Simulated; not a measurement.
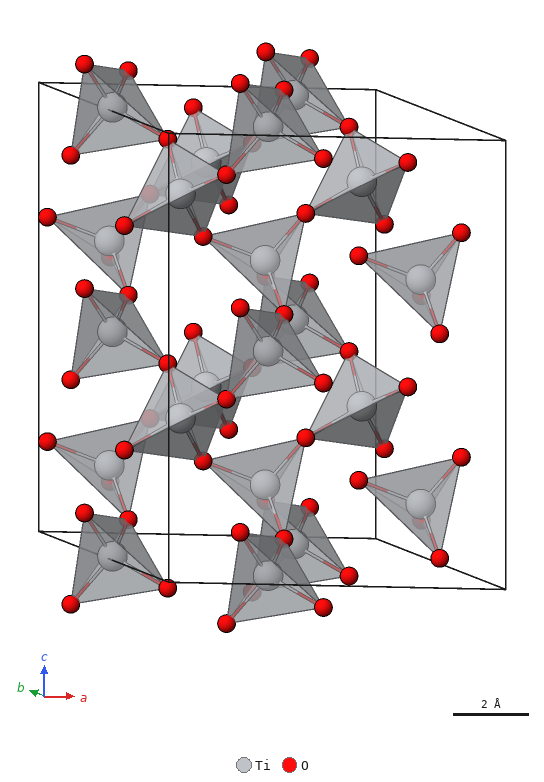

*The structure (polyhedral view of the cell of the calculation, seen slightly off an axis; polyhedra are completed across the faces of the cell). An atom can appear more than once, as a periodic image.*

**Single-point calculation, with input and output: TiO$_{2}$ (part 1 of 2)**

- system: TiO$_{2}$ (54 atoms in the cell)
- method: DFT PBE, scalar-relativistic, plane waves, PAW, no spin polarisation

The structure derives from an entry of the Crystallography Open Database.

### The input
```yaml
crystal:
  lattice:
    - [7.9365, 4.58214, 0.0]
    - [-7.9365, 4.58214, 0.0]
    - [0.0, 0.0, 12.266]
  atoms:
    - { symbol: Ti, position: [0.151, 0.849, 0.166667] }
    - { symbol: Ti, position: [0.151, 0.849, 0.666667] }
    - { symbol: Ti, position: [0.484333, 0.515667, 0.166667] }
    - { symbol: Ti, position: [0.484333, 0.515667, 0.666667] }
    - { symbol: Ti, position: [0.817667, 0.182333, 0.166667] }
    - { symbol: Ti, position: [0.817667, 0.182333, 0.666667] }
    - { symbol: Ti, position: [0.151, 0.302, 0.333333] }
    - { symbol: Ti, position: [0.151, 0.302, 0.833333] }
    - { symbol: Ti, position: [0.484333, 0.968667, 0.333333] }
    - { symbol: Ti, position: [0.484333, 0.968667, 0.833333] }
    - { symbol: Ti, position: [0.817667, 0.635333, 0.333333] }
    - { symbol: Ti, position: [0.817667, 0.635333, 0.833333] }
    - { symbol: Ti, position: [0.364667, 0.182333, 0.0] }
    - { symbol: Ti, position: [0.364667, 0.182333, 0.5] }
    - { symbol: Ti, position: [0.698, 0.849, 0.0] }
    - { symbol: Ti, position: [0.698, 0.849, 0.5] }
    - { symbol: Ti, position: [0.031333, 0.515667, 0.0] }
    - { symbol: Ti, position: [0.031333, 0.515667, 0.5] }
    - { symbol: O, position: [0.237, 0.066, 0.1075] }
    - { symbol: O, position: [0.237, 0.066, 0.6075] }
    - { symbol: O, position: [0.570333, 0.732667, 0.1075] }
    - { symbol: O, position: [0.570333, 0.732667, 0.6075] }
    - { symbol: O, position: [0.903667, 0.399333, 0.1075] }
    - { symbol: O, position: [0.903667, 0.399333, 0.6075] }
    - { symbol: O, position: [0.267333, 0.837667, 0.274167] }
    - { symbol: O, position: [0.267333, 0.837667, 0.774167] }
    - { symbol: O, position: [0.600667, 0.504333, 0.274167] }
    - { symbol: O, position: [0.600667, 0.504333, 0.774167] }
    - { symbol: O, position: [0.934, 0.171, 0.274167] }
    - { symbol: O, position: [0.934, 0.171, 0.774167] }
    - { symbol: O, position: [0.495667, 0.096333, 0.440833] }
    - { symbol: O, position: [0.495667, 0.096333, 0.940833] }
    - { symbol: O, position: [0.829, 0.763, 0.440833] }
    - { symbol: O, position: [0.829, 0.763, 0.940833] }
    - { symbol: O, position: [0.162333, 0.429667, 0.440833] }
    - { symbol: O, position: [0.162333, 0.429667, 0.940833] }
    - { symbol: O, position: [0.237, 0.171, 0.3925] }
    - { symbol: O, position: [0.237, 0.171, 0.8925] }
    - { symbol: O, position: [0.570333, 0.837667, 0.3925] }
    - { symbol: O, position: [0.570333, 0.837667, 0.8925] }
    - { symbol: O, position: [0.903667, 0.504333, 0.3925] }
    - { symbol: O, position: [0.903667, 0.504333, 0.8925] }
    - { symbol: O, position: [0.267333, 0.429667, 0.225833] }
    - { symbol: O, position: [0.267333, 0.429667, 0.725833] }
    - { symbol: O, position: [0.600667, 0.096333, 0.225833] }
    - { symbol: O, position: [0.600667, 0.096333, 0.725833] }
    - { symbol: O, position: [0.934, 0.763, 0.225833] }
    - { symbol: O, position: [0.934, 0.763, 0.725833] }
    - { symbol: O, position: [0.495667, 0.399333, 0.059167] }
    - { symbol: O, position: [0.495667, 0.399333, 0.559167] }
    - { symbol: O, position: [0.829, 0.066, 0.059167] }
    - { symbol: O, position: [0.829, 0.066, 0.559167] }
    - { symbol: O, position: [0.162333, 0.732667, 0.059167] }
    - { symbol: O, position: [0.162333, 0.732667, 0.559167] }
basis:
  ecutwfc: 420
  fft_grid_basis: typed
kpoints:
  mp_grid: { grid: [3, 3, 1] }
hamiltonian:
  xc: pbe
  pseudopotentials: { kind: paw }
scf:
  occupations: { method: gaussian, width: 0.05 }
output:
  forces: true
  stress: false
  eigenvalues: true
  bader: false
  write_density: true
  volumetric_format: npy
```

Launch command:
```bash
dft run input.yaml --threads 8 --pin off --max-ram 16384MiB --backend cpu --events-out ev --progress --plain --runs-dir out
```

### Log
```
Warning: the atoms were moved onto the symmetric positions of the space group found under crystal.symmetry.tolerance 1.0e-5 (fractional; no operation is sought that the atoms, as they stand in a round, miss by more than twice it, and no atom is moved by as much as it), and the run uses the moved positions. Before a round's move an operation carried an atom to 1.34e-5 Å from where it should land, the largest such distance. Atom 2 (counting from 0) moved farthest, by 6.69e-6 Å; the longest move in fractions of the cell, of whichever atom, is 0.05 of the tolerance, in 1 round. To run the atoms as typed, lower crystal.symmetry.tolerance until the operations that they miss are no longer found, or set crystal.symmetry.detect: false (a key that needs symmetry detection or time reversal refuses this as the deck is read). The positions used, in the order of the run's atom list: position: [0.151, 0.849, 0.16666666666666666]; position: [0.151, 0.849, 0.6666666666666666]; position: [0.48433333333333334, 0.5156666666666666, 0.16666666666666666]; position: [0.48433333333333334, 0.5156666666666666, 0.6666666666666666]; position: [0.8176666666666667, 0.18233333333333332, 0.16666666666666666]; position: [0.8176666666666667, 0.18233333333333332, 0.6666666666666666]; position: [0.151, 0.302, 0.33333333333333337]; position: [0.151, 0.302, 0.8333333333333334]; position: [0.48433333333333334, 0.9686666666666667, 0.33333333333333337]; position: [0.48433333333333334, 0.9686666666666667, 0.8333333333333334]; position: [0.8176666666666667, 0.6353333333333333, 0.33333333333333337]; position: [0.8176666666666667, 0.6353333333333333, 0.8333333333333334]; position: [0.36466666666666664, 0.18233333333333332, 0.0]; position: [0.36466666666666664, 0.18233333333333332, 0.5]; position: [0.698, 0.849, 0.0]; position: [0.698, 0.849, 0.5]; position: [0.03133333333333328, 0.5156666666666666, 0.0]; position: [0.03133333333333328, 0.5156666666666666, 0.5]; position: [0.237, 0.066, 0.1075]; position: [0.237, 0.066, 0.6075]; position: [0.5703333333333334, 0.7326666666666667, 0.1075]; position: [0.5703333333333334, 0.7326666666666667, 0.6075]; position: [0.9036666666666666, 0.3993333333333333, 0.1075]; position: [0.9036666666666666, 0.3993333333333333, 0.6075]; position: [0.26733333333333337, 0.8376666666666667, 0.27416666666666667]; position: [0.26733333333333337, 0.8376666666666667, 0.7741666666666667]; position: [0.6006666666666667, 0.5043333333333333, 0.27416666666666667]; position: [0.6006666666666667, 0.5043333333333333, 0.7741666666666667]; position: [0.934, 0.171, 0.27416666666666667]; position: [0.934, 0.171, 0.7741666666666667]; position: [0.49566666666666664, 0.09633333333333334, 0.44083333333333335]; position: [0.49566666666666664, 0.09633333333333334, 0.9408333333333334]; position: [0.829, 0.763, 0.44083333333333335]; position: [0.829, 0.763, 0.9408333333333334]; position: [0.16233333333333333, 0.4296666666666667, 0.44083333333333335]; position: [0.16233333333333333, 0.4296666666666667, 0.9408333333333334]; position: [0.237, 0.171, 0.3925]; position: [0.237, 0.171, 0.8925]; position: [0.5703333333333334, 0.8376666666666667, 0.3925]; position: [0.5703333333333334, 0.8376666666666667, 0.8925]; position: [0.9036666666666666, 0.5043333333333333, 0.3925]; position: [0.9036666666666666, 0.5043333333333333, 0.8925]; position: [0.26733333333333337, 0.4296666666666667, 0.2258333333333333]; position: [0.26733333333333337, 0.4296666666666667, 0.7258333333333333]; position: [0.6006666666666667, 0.09633333333333334, 0.2258333333333333]; position: [0.6006666666666667, 0.09633333333333334, 0.7258333333333333]; position: [0.934, 0.763, 0.2258333333333333]; position: [0.934, 0.763, 0.7258333333333333]; position: [0.49566666666666664, 0.3993333333333333, 0.05916666666666664]; position: [0.49566666666666664, 0.3993333333333333, 0.5591666666666666]; position: [0.829, 0.066, 0.05916666666666664]; position: [0.829, 0.066, 0.5591666666666666]; position: [0.16233333333333333, 0.7326666666666667, 0.05916666666666664]; position: [0.16233333333333333, 0.7326666666666667, 0.5591666666666666]; The lattice was moved too: crystal.lattice keeps the space group found at crystal.symmetry.tolerance 1.0e-5 only nearly: the operation that it misses by the most changes a squared length by the fraction 1.56e-7. The run uses the lattice that is a stretch of the typed one, with no rotation, onto the one that keeps every operation to a double's rounding (on a very oblique basis the stretch itself rounds by more); the deck's lattice vector that moved farthest moved by 4.11e-7 Å. To run the lattice as typed, set crystal.symmetry.tolerance under 1.55e-7, the least fraction by which an operation that the lattice misses changes a squared length (the same key also sets how far an atom may lie from its image, so lowering it can lose operations that the atoms keep only within it), or set crystal.symmetry.detect: false, as for the atoms. crystal.lattice made exact, in Å and degrees: [[7.936499643696836, 4.582140205711736, 0.0], [-7.936499643696836, 4.582140205711736, 0.0], [0.0, 0.0, 12.266]]. Pasted over the deck's crystal.lattice, beside positions in fractional coordinates, it runs the same cell (given as lengths and angles, that cell in the form's own orientation, a rigid turn of the misfit's size from the one run here, for which a checkpoint.post_process_only pass over this run's state can be refused: where this run relaxes nothing, give such a pass this deck's own crystal.lattice, as typed; behind a relaxation, as crystal.lattice, the state's own cell, identity.cell in its checkpoint.json), and a matrix so pasted ends this notice, except on a very skew basis of the lattice, where the rounding of the pasted numbers themselves can read as a misfit: the cell is then moved again, and that move is told again. The lattice as run is in this notice's lattice.as_run_ang field (Run.prep()["deck_notices"] in Python, the deck_notice line of an events file, deck_notices of dft run --dry-run=json, or deck_notices in record.json in the deck's checkpoint.write directory).
Engine: dft, aarch64-unknown-linux-gnu
Pseudopotentials: kind: paw
Pseudopotential: Ti, paw, valence charge 12, recommended cutoff 420 eV (normal), Ti.paw
Pseudopotential: O, paw, valence charge 6, recommended cutoff 420 eV (normal), O.paw
Functional definition: PBE
  parameter kappa = 0.804
  parameter beta = 0.06672455060314922
  exchange = pbe_x(kappa = kappa, mu = beta*pi^2/3)
  correlation = pbe_c(beta = beta)
Crystal: 54 atoms, lattice volume = 892.134 Å³
Basis set: ecut = 420 eV, 17549 PW (Γ), exchange–correlation on 128×128×180 points (8 copies of the dense FFT grid, shifted against one another)
Bands: 270, of which v1, the nominal top of the filled ones, is band 216 counted from 1 (215 counted from 0)
Symmetry: 36 space group operations
Space group: P3121 (ITA 152), of the structure as read, at distance tolerance 9.6e-5 Å
k-points: 3 of 9 (time reversal used)
Non-local potential: Ti, projectors of the file, l = 0: 3, l = 1: 2, l = 2: 3, l = 3: 1
Non-local potential: O, projectors of the file, l = 0: 2, l = 1: 2, l = 2: 1
PAW form: soft (Blöchl's): semilocal exchange-correlation on the pseudo side does not see the compensation charge
PAW one-centre angular grid: Ti, 590 points (default); XC on 64 Gauss nodes
PAW one-centre angular grid: O, 110 points (default); XC on 64 Gauss nodes
Initial density: superposition of atomic densities (neutral atoms: chi_scale 0, normalization atom), corrected by the library's trained network
Initial wavefunctions: pseudopotential atomic-orbital guess
Functional: x = pbe(κ = 0.804, μ = 0.2195149727645171), c = pbe(β = 0.06672455060314922)
SCF iter   1: F=—  HF=-65491.171122 eV  |F-HF|=—  |Δ(HF+E_count)|=         —  Δρ=3.06e-3  dr2=2.94e-2  ethr=1.77e-3  ⟨swp⟩=5.3  Hψ=3033  notcnv=0
preconditioner: auto → Resta (q_TF=auto, 2.418 Å⁻¹)  ε∞=5.3  [insulator: Δε(μ)=3.864 eV  Ē_g=10.198 eV  σ=0.050 eV  W_gap=1.00  n_scr=212 (ndim 8)  ℏωp=21.1 eV  f_vac=0.245  D(μ)=0.00/eV (n_scr^D=0)  ε∞_Penn≈5.3]
SCF iter   2: F=—  HF=-65491.179602 eV  |F-HF|=—  |Δ(HF+E_count)|=   8.48e-3  Δρ=1.51e-3  dr2=8.73e-3  ethr=6.80e-6  ⟨swp⟩=2.0  Hψ=1243  notcnv=0  defer=11
SCF iter   3: F=—  HF=-65491.186388 eV  |F-HF|=—  |Δ(HF+E_count)|=   6.79e-3  Δρ=8.75e-4  dr2=5.61e-3  ethr=2.02e-6  ⟨swp⟩=2.0  Hψ=991  notcnv=0  defer=4
automatic band count: iteration 3 solves 250 bands in place of 270: the levels show a gap, and the empty bands left out lie too high to hold charge; the band table lists the bands solved (type scf.n_extra_bands for more)
SCF iter   4: F=—  HF=-65491.186783 eV  |F-HF|=—  |Δ(HF+E_count)|=   3.95e-4  Δρ=1.61e-4  dr2=3.07e-4  ethr=1.30e-6  ⟨swp⟩=2.0  Hψ=992  notcnv=0  defer=4
SCF iter   5: F=—  HF=-65491.186960 eV  |F-HF|=—  |Δ(HF+E_count)|=   1.77e-4  Δρ=5.89e-5  dr2=4.42e-5  ethr=7.12e-8  ⟨swp⟩=2.0  Hψ=989  notcnv=0  defer=4
SCF iter   6: F=—  HF=-65491.188399 eV  |F-HF|=—  |Δ(HF+E_count)|=   1.44e-3  Δρ=1.40e-5  dr2=2.24e-6  ethr=1.02e-8  ⟨swp⟩=2.0  Hψ=1029  notcnv=0  defer=4
SCF iter   7: F=—  HF=-65491.188403 eV  |F-HF|=—  |Δ(HF+E_count)|=   3.52e-6  Δρ=3.73e-6  dr2=1.69e-7  ethr=5.19e-10  ⟨swp⟩=2.0  Hψ=1101  notcnv=0  defer=4
SCF iter   8: F=-65491.188403 eV  HF=-65491.188403 eV  |F-HF|=2.39e-8  |Δ(HF+E_count)|=   2.18e-7  Δρ=1.44e-6  dr2=2.35e-8  ethr=2.31e-11  ⟨swp⟩=9.7  Hψ=2776  notcnv=0
SCF 1 converged in 8 iterations: F = -65491.188403 eV  dr2 = 2.35e-8
  greatest PAW one-centre occupation: 0.999 electrons in one spin orbital (limit 2), on the Ti atom at site 17 (counted from 0), in its partial waves of l = 0
```

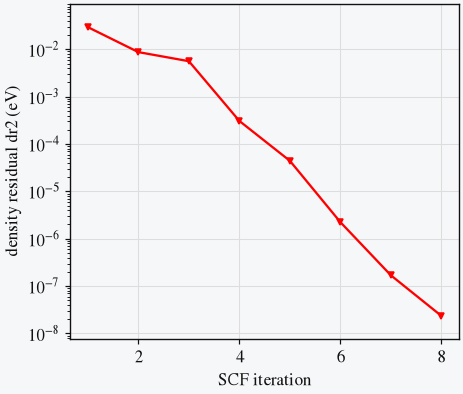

*Convergence of the self-consistent field: density residual dr2 against the SCF iteration.*

The residual falls at every step.

```
SCF converged after 8 iterations
Free energy (F): -65491.188403 eV
Harris-Foulkes:  -65491.188403 eV  (|F-HF|=2.39e-8)
Internal energy: -65491.188403 eV  (E = F + TS)
E sigma→0 (E₀):  -65491.188403 eV
Fermi energy:    4.247286 eV
--- Per-component energies (eV) ---
  E_band       = -5857.315847
  E_kinetic    = 11248.542354
  E_local      = -43396.593979  (includes V_loc(G=0)·N_el)
  E_nonlocal   = 1800.142604
  E_hartree    = 17204.659591
  E_xc         = -4419.900804
  E_vxc        = -5592.726360  (∫ρ·V_xc dr)
  E_paw        = -24525.993666  (= ΣΔE_a)
  E_vpaw       = -4326.088073  (= ΣTr[D̂ρ^β])
  E_aug_tail   = 0.090615  (compensation charges beyond the density's cutoff)
  E_ewald      = -23402.135118
  E_smearing   = -0.000000  (= −TS)
  E_closure    = 0.000000  (closes the sum)
  Σ components = -65491.188403   (vs F -65491.188403, Δ=0.00e0)
--- Forces (eV/Å), atoms counted from 1 ---
  atom   1  Ti    -2.18826593     0.00000000    -0.00000000
  atom   2  Ti    -2.18826593     0.00000000    -0.00000000
  atom   3  Ti    -2.18826593     0.00000000    -0.00000000
  atom   4  Ti    -2.18826593     0.00000000    -0.00000000
  atom   5  Ti    -2.18826593     0.00000000    -0.00000000
  atom   6  Ti    -2.18826593     0.00000000    -0.00000000
  atom   7  Ti     1.09413296    -1.89509388     0.00000000
  atom   8  Ti     1.09413296    -1.89509388     0.00000000
  atom   9  Ti     1.09413296    -1.89509388     0.00000000
  atom  10  Ti     1.09413296    -1.89509388     0.00000000
  atom  11  Ti     1.09413296    -1.89509388     0.00000000
  atom  12  Ti     1.09413296    -1.89509388     0.00000000
  atom  13  Ti     1.09413296     1.89509388     0.00000000
  atom  14  Ti     1.09413296     1.89509388     0.00000000
  atom  15  Ti     1.09413296     1.89509388     0.00000000
  atom  16  Ti     1.09413296     1.89509388     0.00000000
  atom  17  Ti     1.09413296     1.89509388     0.00000000
  atom  18  Ti     1.09413296     1.89509388     0.00000000
  atom  19  O      0.23126869    -1.30438361     1.47465618
  atom  20  O      0.23126869    -1.30438361     1.47465618
  atom  21  O      0.23126869    -1.30438361     1.47465618
  atom  22  O      0.23126869    -1.30438361     1.47465618
  atom  23  O      0.23126869    -1.30438361     1.47465618
  atom  24  O      0.23126869    -1.30438361     1.47465618
  atom  25  O      1.01399500     0.85247637     1.47465618
  atom  26  O      1.01399500     0.85247637     1.47465618
  atom  27  O      1.01399500     0.85247637     1.47465618
  atom  28  O      1.01399500     0.85247637     1.47465618
  atom  29  O      1.01399500     0.85247637     1.47465618
  atom  30  O      1.01399500     0.85247637     1.47465618
  atom  31  O     -1.24526369     0.45190725     1.47465618
  atom  32  O     -1.24526369     0.45190725     1.47465618
  atom  33  O     -1.24526369     0.45190725     1.47465618
  atom  34  O     -1.24526369     0.45190725     1.47465618
  atom  35  O     -1.24526369     0.45190725     1.47465618
  atom  36  O     -1.24526369     0.45190725     1.47465618
  atom  37  O     -1.24526369    -0.45190725    -1.47465618
  atom  38  O     -1.24526369    -0.45190725    -1.47465618
  atom  39  O     -1.24526369    -0.45190725    -1.47465618
  atom  40  O     -1.24526369    -0.45190725    -1.47465618
  atom  41  O     -1.24526369    -0.45190725    -1.47465618
  atom  42  O     -1.24526369    -0.45190725    -1.47465618
  atom  43  O      0.23126869     1.30438361    -1.47465618
  atom  44  O      0.23126869     1.30438361    -1.47465618
  atom  45  O      0.23126869     1.30438361    -1.47465618
  atom  46  O      0.23126869     1.30438361    -1.47465618
  atom  47  O      0.23126869     1.30438361    -1.47465618
  atom  48  O      0.23126869     1.30438361    -1.47465618
  atom  49  O      1.01399500    -0.85247637    -1.47465618
  atom  50  O      1.01399500    -0.85247637    -1.47465618
  atom  51  O      1.01399500    -0.85247637    -1.47465618
```

Cost: the run behind this (54 atoms in its input) took 14 s (wall time) on 8 threads of Arm Neoverse V1, with a peak memory of 3.1 GiB. The host was shared, so the time is rough. The program was a development build.
